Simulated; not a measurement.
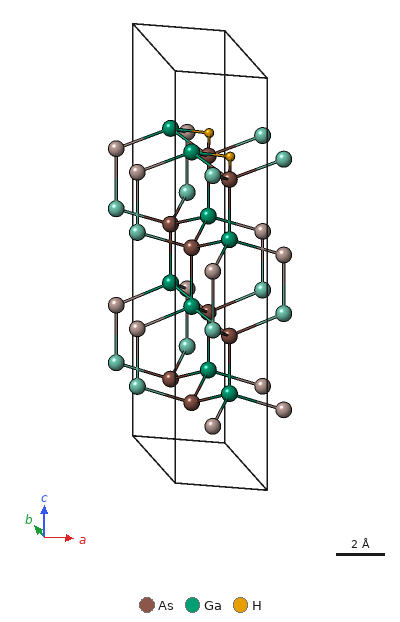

The starting structure (ball-and-stick view of the 1 × 2 repeat of the cell, with the vacuum cut short, seen slightly off an axis; neighbours outside the cell are drawn fainter). An atom can appear more than once, as a periodic image.

# Run report: Ga4As4H, geometry relaxation (part 1 of 3)

Ga4As4H (slab, 9 atoms in the cell), computed with DFT PBE, scalar-relativistic, plane waves, PAW, PAW set soft_1, spin-polarised.

The structure derives from a Materials Project entry. The input holds or restrains some coordinates. Forces given for the steps count only the free coordinates.

### What the program printed
```
Engine: dft, x86_64-unknown-linux-gnu
Pseudopotentials: kind: paw
Pseudopotential: As, paw, valence charge 15, recommended cutoff 420 eV (normal), [file]
Pseudopotential: Ga, paw, valence charge 13, recommended cutoff 420 eV (normal), [file]
Pseudopotential: H, paw, valence charge 1, recommended cutoff 420 eV (normal), [file]
Functional definition: PBE
  parameter kappa = 0.804
  parameter beta = 0.06672455060314922
  exchange = pbe_x(kappa = kappa, mu = beta*pi^2/3)
  correlation = pbe_c(beta = beta)
Crystal: 9 atoms, lattice volume = 374.598 Å³
Basis set: ecut = 420 eV, 7313 PW (Γ), exchange–correlation on 60×60×360 points (8 copies of the dense FFT grid, shifted against one another)
Bands: 69, of which v1, the nominal top of the filled ones, is band 57 counted from 1 (56 counted from 0)
Symmetry: 1 space group operations
k-points: 41 of 81 (time reversal used)
Non-local potential: As, projectors of the file, l = 0: 2, l = 1: 2, l = 2: 3, l = 3: 1
Non-local potential: Ga, projectors of the file, l = 0: 2, l = 1: 2, l = 2: 3, l = 3: 1
Non-local potential: H, projectors of the file, l = 0: 2, l = 1: 1
PAW form: soft (Blöchl's): semilocal exchange-correlation on the pseudo side does not see the compensation charge
PAW one-centre angular grid: As, 590 points (default); XC on 64 Gauss nodes
PAW one-centre angular grid: Ga, 590 points (default); XC on 64 Gauss nodes
PAW one-centre angular grid: H, 110 points (default); XC on 64 Gauss nodes
Initial density: superposition of atomic densities (neutral atoms: chi_scale 0, normalization atom)
Starting moments: Σ|m| = 1 μB on 1 of 9 sites
Initial wavefunctions: pseudopotential atomic-orbital guess
Functional: x = pbe(κ = 0.804, μ = 0.2195149727645171), c = pbe(β = 0.06672455060314922)
SCF iter   1: F=—  HF=-34571.855424 eV  |F-HF|=—  |Δ(HF+E_count)|=         —  Δρ=1.66e-2 (↑1.37e-2 ↓1.66e-2)  dr2=1.53e1  dr2_m=1.54e-1  M=0.379 μB ∫|m|=0.430 μB  β_m=0.30  ethr=3.10e-3  p=0.000 e·Å  D=2.39e-6 V/Å  ΔV_dip=-0.00 eV  dr2_dipole=1.07e1  V_vac-E_F(+/−)=5.42/5.42 eV  ⟨swp⟩=6.9  Hψ=23570  notcnv=0  defer=14
efield: sawtooth ramp at fractional position 0.8378 (placed from the atoms, in the widest stretch of the axis that holds none; the zero of the levels goes with the place), width 0.0400; the density the first Hamiltonian is built on has a dipole p = 0.000 e·Å; the dipole correction subtracts the counter field D = 2.39e-6 V/Å, which shifts the + side's vacuum level by -0.00 eV against the − side's; the planar-averaged density in the ramp window peaks in size at 2.3e-6 e/Å³
preconditioner: auto → LDOS  [metal: Δε(μ)=0.014 eV  Ē_g=13.821 eV  σ=0.050 eV  W_gap=0.16  n_scr=84 (ndim 8)  ℏωp=16.4 eV  f_vac=0.464  D(μ)=2.36/eV (n_scr^D=8)]
spin=Collinear: LDOS preconditioning applied to the charge; magnetization (m = ρ↑ − ρ↓) channel mixes plain (no charge-response kernel on spin).
SCF iter   2: F=—  HF=-34571.237230 eV  |F-HF|=—  |Δ(HF+E_count)|=   6.18e-1  Δρ=1.31e-2 (↑8.75e-3 ↓1.31e-2)  dr2=9.23e0  dr2_m=1.06e-1  M=0.330 μB ∫|m|=0.378 μB  β_m=0.30  ethr=3.10e-3  p=0.161 e·Å  D=7.78e-2 V/Å  ΔV_dip=-2.05 eV  dr2_dipole=5.64e0  V_vac-E_F(+/−)=4.71/6.76 eV  ⟨swp⟩=2.5  Hψ=7629  notcnv=0  defer=535  κ⁻¹=1.0e0(r=1)
SCF iter   3: F=—  HF=-34571.350045 eV  |F-HF|=—  |Δ(HF+E_count)|=   1.13e-1  Δρ=1.11e-2 (↑8.21e-3 ↓1.11e-2)  dr2=6.75e0  dr2_m=6.73e-2  M=0.242 μB ∫|m|=0.284 μB  β_m=0.30  ethr=3.10e-3  p=0.103 e·Å  D=4.95e-2 V/Å  ΔV_dip=-1.31 eV  dr2_dipole=4.65e0  V_vac-E_F(+/−)=4.97/6.28 eV  ⟨swp⟩=1.9  Hψ=6717  notcnv=0  defer=478  κ⁻¹=2.1e-3(r=2)
SCF iter   4: F=—  HF=-34571.241839 eV  |F-HF|=—  |Δ(HF+E_count)|=   1.08e-1  Δρ=7.79e-3 (↑4.63e-3 ↓7.79e-3)  dr2=1.04e1  dr2_m=4.62e-2  M=0.224 μB ∫|m|=0.254 μB  β_m=0.30  ethr=3.10e-3  p=0.159 e·Å  D=7.70e-2 V/Å  ΔV_dip=-2.03 eV  dr2_dipole=7.91e0  V_vac-E_F(+/−)=4.09/6.12 eV  ⟨swp⟩=2.5  Hψ=7156  notcnv=0  defer=483  κ⁻¹=1.4e-3(r=3)
SCF iter   5: F=—  HF=-34571.197333 eV  |F-HF|=—  |Δ(HF+E_count)|=   4.45e-2  Δρ=4.72e-3 (↑2.71e-3 ↓4.72e-3)  dr2=2.26e0  dr2_m=3.01e-2  M=0.199 μB ∫|m|=0.221 μB  β_m=0.30  ethr=3.10e-3  p=0.153 e·Å  D=7.41e-2 V/Å  ΔV_dip=-1.96 eV  dr2_dipole=1.69e0  V_vac-E_F(+/−)=4.04/5.99 eV  ⟨swp⟩=1.2  Hψ=6266  notcnv=0  defer=483  κ⁻¹=1.0e-4(r=4)
SCF iter   6: F=—  HF=-34571.217544 eV  |F-HF|=—  |Δ(HF+E_count)|=   2.02e-2  Δρ=3.45e-3 (↑2.54e-3 ↓3.45e-3)  dr2=1.03e0  dr2_m=1.88e-2  M=0.191 μB ∫|m|=0.205 μB  β_m=0.30  ethr=2.00e-3  p=0.136 e·Å  D=6.59e-2 V/Å  ΔV_dip=-1.74 eV  dr2_dipole=8.76e-1  V_vac-E_F(+/−)=4.12/5.86 eV  ⟨swp⟩=1.5  Hψ=5256  notcnv=0  defer=486  κ⁻¹=3.5e-5(r=5)
SCF iter   7: F=—  HF=-34571.226524 eV  |F-HF|=—  |Δ(HF+E_count)|=   8.98e-3  Δρ=2.75e-3 (↑2.14e-3 ↓2.75e-3)  dr2=8.28e-1  dr2_m=1.25e-2  M=0.182 μB ∫|m|=0.195 μB  β_m=0.30  ethr=9.14e-4  p=0.138 e·Å  D=6.68e-2 V/Å  ΔV_dip=-1.76 eV  dr2_dipole=7.16e-1  V_vac-E_F(+/−)=4.05/5.81 eV  ⟨swp⟩=1.1  Hψ=6466  notcnv=0  defer=512  κ⁻¹=1.7e-5(r=6)
SCF iter   8: F=—  HF=-34571.224060 eV  |F-HF|=—  |Δ(HF+E_count)|=   2.46e-3  Δρ=1.86e-3 (↑1.40e-3 ↓1.86e-3)  dr2=5.76e-2  dr2_m=8.43e-3  M=0.195 μB ∫|m|=0.203 μB  β_m=0.30  ethr=7.33e-4  p=0.149 e·Å  D=7.19e-2 V/Å  ΔV_dip=-1.90 eV  dr2_dipole=5.06e-2  V_vac-E_F(+/−)=3.94/5.84 eV  ⟨swp⟩=1.0  Hψ=5124  notcnv=0  defer=513  κ⁻¹=8.0e-7(r=7)
SCF iter   9: F=—  HF=-34571.230891 eV  |F-HF|=—  |Δ(HF+E_count)|=   6.83e-3  Δρ=1.44e-3 (↑1.29e-3 ↓1.44e-3)  dr2=1.22e-1  dr2_m=5.64e-3  M=0.196 μB ∫|m|=0.207 μB  β_m=0.30  ethr=5.09e-5  p=0.152 e·Å  D=7.34e-2 V/Å  ΔV_dip=-1.94 eV  dr2_dipole=1.00e-1  V_vac-E_F(+/−)=3.90/5.84 eV  ⟨swp⟩=1.5  Hψ=5593  notcnv=0  defer=521  κ⁻¹=2.2e-7(r=8)
SCF iter  10: F=—  HF=-34571.233698 eV  |F-HF|=—  |Δ(HF+E_count)|=   2.81e-3  Δρ=1.09e-3 (↑1.03e-3 ↓1.09e-3)  dr2=1.94e-3  dr2_m=3.81e-3  M=0.204 μB ∫|m|=0.215 μB  β_m=0.30  ethr=5.09e-5  p=0.155 e·Å  D=7.49e-2 V/Å  ΔV_dip=-1.98 eV  dr2_dipole=1.05e-3  V_vac-E_F(+/−)=3.86/5.83 eV  ⟨swp⟩=1.0  Hψ=5125  notcnv=0  defer=521  κ⁻¹=3.8e-7(r=8)
SCF iter  11: F=—  HF=-34571.236701 eV  |F-HF|=—  |Δ(HF+E_count)|=   3.00e-3  Δρ=8.91e-4 (↑8.69e-4 ↓8.91e-4)  dr2=2.27e-4  dr2_m=2.65e-3  M=0.209 μB ∫|m|=0.228 μB  β_m=1.20  ethr=1.72e-6  p=0.156 e·Å  D=7.52e-2 V/Å  ΔV_dip=-1.98 eV  dr2_dipole=1.88e-4  V_vac-E_F(+/−)=3.84/5.83 eV  ⟨swp⟩=2.0  Hψ=6888  notcnv=0  defer=533
Mixer restart at iter 11: flushing history
spin-set hold released at iteration 11 (site moments contracting): the magnetisation degrees of freedom join the quasi-Newton model from the next iteration; the mixer history was flushed
SCF iter  12: F=—  HF=-34571.243221 eV  |F-HF|=—  |Δ(HF+E_count)|=   6.52e-3  Δρ=4.11e-4 (↑3.57e-4 ↓4.11e-4)  dr2=4.99e-4  dr2_m=4.99e-4  M=0.225 μB ∫|m|=0.286 μB  β_m=0.38  ethr=2.01e-7  p=0.156 e·Å  D=7.53e-2 V/Å  ΔV_dip=-1.99 eV  dr2_dipole=4.10e-4  V_vac-E_F(+/−)=3.84/5.83 eV  ⟨swp⟩=3.0  Hψ=9619  notcnv=0  defer=533
density mixer auto → msr1: a metal under ldos (density of states about μ 0.75 of a free-electron gas's, 84 screened modes)
SCF iter  13: F=—  HF=-34571.244257 eV  |F-HF|=—  |Δ(HF+E_count)|=   1.04e-3  Δρ=3.67e-4 (↑3.34e-4 ↓3.67e-4)  dr2=1.47e-4  dr2_m=4.18e-4  M=0.226 μB ∫|m|=0.312 μB  β_m=0.69  ethr=2.01e-7  p=0.156 e·Å  D=7.54e-2 V/Å  ΔV_dip=-1.99 eV  dr2_dipole=9.73e-5  V_vac-E_F(+/−)=3.84/5.83 eV  ⟨swp⟩=2.0  Hψ=8118  notcnv=0  defer=533
SCF iter  14: F=—  HF=-34571.247267 eV  |F-HF|=—  |Δ(HF+E_count)|=   3.01e-3  Δρ=3.29e-4 (↑3.29e-4 ↓2.84e-4)  dr2=5.17e-4  dr2_m=3.20e-4  M=0.212 μB ∫|m|=0.427 μB  β_m=0.84  ethr=1.30e-7  p=0.156 e·Å  D=7.56e-2 V/Å  ΔV_dip=-1.99 eV  dr2_dipole=4.19e-4  V_vac-E_F(+/−)=3.83/5.83 eV  ⟨swp⟩=3.0  Hψ=9754  notcnv=0  defer=533
SCF iter  15: F=—  HF=-34571.249054 eV  |F-HF|=—  |Δ(HF+E_count)|=   1.79e-3  Δρ=4.06e-4 (↑4.06e-4 ↓2.17e-4)  dr2=6.03e-3  dr2_m=3.16e-4  M=0.166 μB ∫|m|=0.518 μB  β_m=0.86  ethr=1.30e-7  p=0.156 e·Å  D=7.53e-2 V/Å  ΔV_dip=-1.99 eV  dr2_dipole=5.04e-3  V_vac-E_F(+/−)=3.83/5.82 eV  ⟨swp⟩=3.0  Hψ=9199  notcnv=0  defer=533  recentre
SCF iter  16: F=-34571.229988 eV  HF=-34571.249897 eV  |F-HF|=1.99e-2  |Δ(HF+E_count)|=   8.43e-4  Δρ=4.24e-4 (↑4.24e-4 ↓1.67e-4)  dr2=1.13e-2  dr2_m=2.72e-4  M=0.154 μB ∫|m|=0.557 μB  β_m=0.43  ethr=1.30e-7  p=0.155 e·Å  D=7.50e-2 V/Å  ΔV_dip=-1.98 eV  dr2_dipole=9.37e-3  V_vac-E_F(+/−)=3.83/5.81 eV  ⟨swp⟩=2.0  Hψ=8798  notcnv=0  defer=526
SCF iter  17: F=-34571.113712 eV  HF=-34571.251615 eV  |F-HF|=1.38e-1  |Δ(HF+E_count)|=   1.72e-3  Δρ=5.42e-4 (↑5.42e-4 ↓2.27e-4)  dr2=7.63e-2  dr2_m=1.33e-4  M=0.098 μB ∫|m|=0.658 μB  β_m=0.36  ethr=1.30e-7  p=0.155 e·Å  D=7.47e-2 V/Å  ΔV_dip=-1.97 eV  dr2_dipole=6.31e-2  V_vac-E_F(+/−)=3.82/5.78 eV  ⟨swp⟩=3.0  Hψ=10042  notcnv=0  defer=526  recentre
SCF iter  18: F=-34571.211432 eV  HF=-34571.250946 eV  |F-HF|=3.95e-2  |Δ(HF+E_count)|=   6.69e-4  Δρ=3.97e-4 (↑3.97e-4 ↓1.47e-4)  dr2=2.20e-2  dr2_m=1.39e-4  M=0.139 μB ∫|m|=0.616 μB  β_m=0.11  ethr=1.30e-7  p=0.154 e·Å  D=7.45e-2 V/Å  ΔV_dip=-1.97 eV  dr2_dipole=1.80e-2  V_vac-E_F(+/−)=3.83/5.80 eV  ⟨swp⟩=2.9  Hψ=9316  notcnv=0  defer=525  recentre
SCF iter  19: F=-34571.223138 eV  HF=-34571.250701 eV  |F-HF|=2.76e-2  |Δ(HF+E_count)|=   2.44e-4  Δρ=3.67e-4 (↑3.67e-4 ↓8.77e-5)  dr2=1.54e-2  dr2_m=1.50e-4  M=0.145 μB ∫|m|=0.606 μB  β_m=0.21  ethr=1.30e-7  p=0.154 e·Å  D=7.45e-2 V/Å  ΔV_dip=-1.97 eV  dr2_dipole=1.27e-2  V_vac-E_F(+/−)=3.83/5.80 eV  ⟨swp⟩=2.0  Hψ=8128  notcnv=0  defer=525  recentre
SCF iter  20: F=-34571.245374 eV  HF=-34571.249989 eV  |F-HF|=4.61e-3  |Δ(HF+E_count)|=   7.13e-4  Δρ=3.18e-4 (↑3.18e-4 ↓1.82e-4)  dr2=2.77e-3  dr2_m=2.03e-4  M=0.170 μB ∫|m|=0.565 μB  β_m=0.09  ethr=1.30e-7  p=0.154 e·Å  D=7.46e-2 V/Å  ΔV_dip=-1.97 eV  dr2_dipole=2.33e-3  V_vac-E_F(+/−)=3.84/5.81 eV  ⟨swp⟩=2.4  Hψ=8706  notcnv=0  defer=525
SCF iter  21: F=-34571.249692 eV  HF=-34571.250239 eV  |F-HF|=5.47e-4  |Δ(HF+E_count)|=   2.50e-4  Δρ=2.35e-4 (↑2.35e-4 ↓1.74e-4)  dr2=4.67e-4  dr2_m=1.39e-4  M=0.178 μB ∫|m|=0.582 μB  β_m=0.30  ethr=1.30e-7  p=0.154 e·Å  D=7.42e-2 V/Å  ΔV_dip=-1.96 eV  dr2_dipole=3.86e-4  V_vac-E_F(+/−)=3.84/5.80 eV  ⟨swp⟩=2.0  Hψ=7300  notcnv=0  defer=525
SCF iter  22: F=-34571.250714 eV  HF=-34571.250837 eV  |F-HF|=1.23e-4  |Δ(HF+E_count)|=   5.98e-4  Δρ=9.04e-5 (↑9.04e-5 ↓6.18e-5)  dr2=9.71e-5  dr2_m=1.87e-5  M=0.176 μB ∫|m|=0.634 μB  β_m=0.48  ethr=1.30e-7  p=0.152 e·Å  D=7.34e-2 V/Å  ΔV_dip=-1.94 eV  dr2_dipole=7.05e-5  V_vac-E_F(+/−)=3.85/5.78 eV  ⟨swp⟩=3.0  Hψ=8540  notcnv=0  defer=525
SCF iter  23: F=-34571.250842 eV  HF=-34571.250900 eV  |F-HF|=5.84e-5  |Δ(HF+E_count)|=   6.31e-5  Δρ=2.29e-5 (↑2.15e-5 ↓2.29e-5)  dr2=3.78e-5  dr2_m=8.82e-7  M=0.174 μB ∫|m|=0.654 μB  β_m=0.69  ethr=8.60e-8  p=0.151 e·Å  D=7.30e-2 V/Å  ΔV_dip=-1.92 eV  dr2_dipole=2.56e-5  V_vac-E_F(+/−)=3.85/5.77 eV  ⟨swp⟩=2.0  Hψ=8378  notcnv=0  defer=525
SCF iter  24: F=-34571.250885 eV  HF=-34571.250900 eV  |F-HF|=1.49e-5  |Δ(HF+E_count)|=   1.46e-7  Δρ=1.67e-5 (↑1.31e-5 ↓1.67e-5)  dr2=9.57e-6  dr2_m=6.66e-7  M=0.173 μB ∫|m|=0.646 μB  β_m=0.66  ethr=1.38e-8  p=0.151 e·Å  D=7.30e-2 V/Å  ΔV_dip=-1.92 eV  dr2_dipole=6.93e-6  V_vac-E_F(+/−)=3.85/5.77 eV  ⟨swp⟩=17.9  Hψ=50659  notcnv=0
SCF iter  25: F=-34571.250901 eV  HF=-34571.250903 eV  |F-HF|=1.74e-6  |Δ(HF+E_count)|=   2.78e-6  Δρ=6.66e-6 (↑5.20e-6 ↓6.66e-6)  dr2=1.29e-6  dr2_m=1.03e-7  M=0.172 μB ∫|m|=0.648 μB  β_m=0.72  ethr=8.47e-9  p=0.151 e·Å  D=7.29e-2 V/Å  ΔV_dip=-1.92 eV  dr2_dipole=8.22e-7  V_vac-E_F(+/−)=3.85/5.77 eV  ⟨swp⟩=12.2  Hψ=48454  notcnv=0
SCF iter  26: F=-34571.250902 eV  HF=-34571.250904 eV  |F-HF|=1.53e-6  |Δ(HF+E_count)|=   5.76e-7  Δρ=2.69e-6 (↑2.69e-6 ↓2.60e-6)  dr2=8.87e-7  dr2_m=5.59e-9  M=0.171 μB ∫|m|=0.650 μB  ethr=1.14e-9  p=0.151 e·Å  D=7.29e-2 V/Å  ΔV_dip=-1.92 eV  dr2_dipole=6.54e-7  V_vac-E_F(+/−)=3.85/5.77 eV  ⟨swp⟩=11.2  Hψ=41493  notcnv=0
at 2 of the mixer's solves, the last at iteration 16, it left a direction of its history that read negative out of its fit and stepped the other way along it
SCF 1 converged in 26 iterations: F = -34571.250902 eV  dr2 = 8.87e-7
  Residual-converged pass: ⟨swp⟩=1.1  Hψ=5992  notcnv=0  max |occ|·‖R‖ = 7.1e-9 eV (tolerance 1.0e-8 eV)  dr2=8.87e-7  dr2_m=5.59e-9  dr2_onsite=6.43e-8  max |Δocc| = 4.5e-11
  greatest PAW one-centre occupation: 0.999 electrons in one spin orbital (limit 2), on the As atom at site 6 (counted from 0), in its partial waves of l = 2
relax step   1: F+E_penalty+E_count = -34571.25090220 eV  Δ(F+E_penalty+E_count) = +0.000e0 eV  max|allowed force component| = 4.707e-1 eV/Å  Δτ_max = 0.0000 Å  (26 SCF iters, dr2 threshold 1.56e-5 eV, accepted)
Initial density: handed on by an earlier stage of this run
Starting moments: Σ|m| = 1 μB on 1 of 9 sites; this step starts from the density that it was given
Initial wavefunctions: those handed on with the density
iter 1 solved again at ethr=4.43e-5 eV; its pass at ethr=3.10e-3 eV (dr2=5.01e-2 eV) is discarded
```

Run time: the PBE relaxation behind this (9 atoms in its input) took 5.2 min on 4 threads of AMD EPYC 9R45 (Zen 5), with a peak memory of 1.9 GiB. Command: `dft run input.yaml --threads 4 --pin off --max-ram 12288MiB --backend cpu --events-out ev --progress --plain --runs-dir out`. The host was shared with other jobs. The program was a development build.
